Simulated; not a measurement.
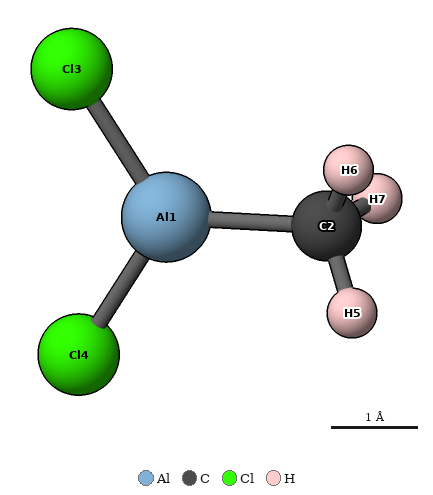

Fig. 1: The structure as given in the input (ball-and-stick view, seen at a tilt; atoms are numbered from 1 in the order of the input). Sticks mark near contacts. Bond lengths as drawn: Al–C 1.93 Å, Al–Cl 2.09 Å and C–H 1.09 Å.

# Run report: CH₃AlCl₂, single-point calculation

System: CH₃AlCl₂.
Method: RKS PBE0-D4/def2-TZVPP.

The geometry comes from this level: PBE0-D4/def2-TZVP.

### Input file
```yaml
crystal:
  periodic: [false, false, false]
  atoms:
    - {symbol: Al, position_ang: [-0.958545, -0.680044, -0.553307]}
    - {symbol: C, position_ang: [0.449143, -1.187312, 0.663137]}
    - {symbol: Cl, position_ang: [-0.706694, -0.770633, -2.626292]}
    - {symbol: Cl, position_ang: [-2.825159, -0.035576, 0.131759]}
    - {symbol: H, position_ang: [0.373867, -0.643253, 1.606946]}
    - {symbol: H, position_ang: [1.434339, -1.011263, 0.226289]}
    - {symbol: H, position_ang: [0.376892, -2.255192, 0.892283]}
basis:
  gaussian: {orbitals: def2-TZVPP}
hamiltonian: {xc: pbe0, dispersion: d4}
output: {orbitals: {seedname: orbitals}}
```

Command:
```bash
dft run in.yaml --threads 8 --pin off --events-out ev --progress --plain --max-ram 19148MiB
```

### Log
```
Functional definition: PBE0
  name "PBE0"
  cite "Adamo & Barone, J. Chem. Phys. 110, 6158 (1999) doi:10.1063/1.478522"
  cite "Perdew, Burke & Ernzerhof, Phys. Rev. Lett. 77, 3865 (1996) doi:10.1103/PhysRevLett.77.3865"
  parent pbe
  parameter a = 0.25
  parameter kappa = 0.804
  parameter beta = 0.06672455060314922
  exchange = (1 - a)*pbe_x(kappa = kappa, mu = beta*pi^2/3) + a*exact_x
  correlation = pbe_c(beta = beta)
1307 factors; their error is unknown
mean field evaluation 1: about -32714.9680 eV, gradient 5.2e1 eV
mean field evaluation 2: about -32712.4846 eV, gradient 5.6e1 eV
mean field evaluation 4: about -32721.1213 eV, gradient 2.5e0 eV
mean field evaluation 8: about -32721.1316 eV, gradient 1.7e-2 eV
mean field evaluation 16: about -32721.2028 eV, gradient 4.9e-5 eV
mean field -32721.20275581 eV, -1202.4820220483 hartree, gradient 4.9e-5 eV, S^2 0.000000; 0 other end points of the search recorded, 0 dependent functions left out
reference -32721.20278608 eV, -1202.4820231607 hartree; 28, 28 occupied and 171, 171 virtual orbitals, 1307 factors
Total energy: -32721.33838478 eV, -1202.4870063210 hartree
```

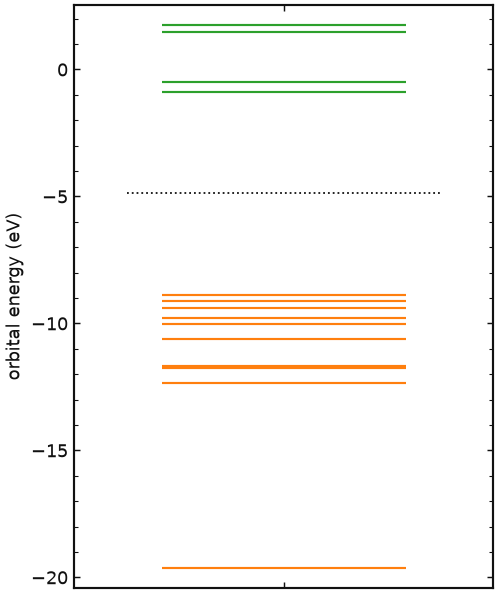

Fig. 2: Orbital energies near the frontier; the dotted line parts filled from empty levels, and levels within 0.02 eV of each other stand side by side. Highest filled −8.87 eV, lowest empty −0.88 eV, 7.99 eV apart.

### Key numbers

```csv
quantity,value
outcome,converged
total energy,−32721.3384 eV
mean-field energy,−32721.2028 eV
dispersion energy,−0.1356 eV
SCF solution under orbital rotations,stable
HOMO,−8.87 eV
LUMO,−0.88 eV
hardware,"8 threads of Arm Neoverse V1, 23 GiB of memory available, shared host"
wall time,1.3 s (CPU time 8.7 s)
peak memory,0.65 GiB
```
